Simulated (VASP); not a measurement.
# Atoms in Dy

Dysprosium (Dy) (space group P6₃/mmc, No. 194), with a = 3.544 Å and c = 5.521 Å. This is the relaxed structure, by PBEsol in VASP.

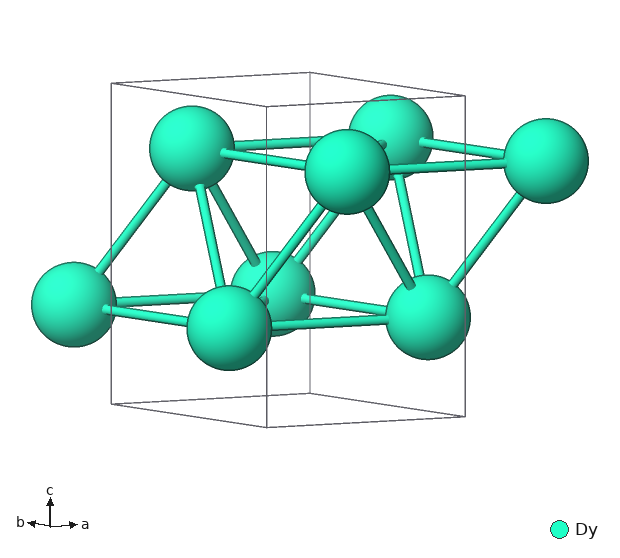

The frame is the conventional cell.

Around each Dy lie twelve Dy, at the corners of an anticuboctahedron, 3.44–3.54 Å away.

The conventional cell holds 2 formula units in 60.0 Å³, which makes a density of 8.99 g/cm³.

The run (VASP, cell relaxation, PBEsol, spin-polarised, Dy, 2 atoms, k-mesh 16×16×8, cutoff 520 eV) took 2.9 min on 4 MPI ranks of Intel Xeon Platinum 8488C (Sapphire Rapids), shared host.
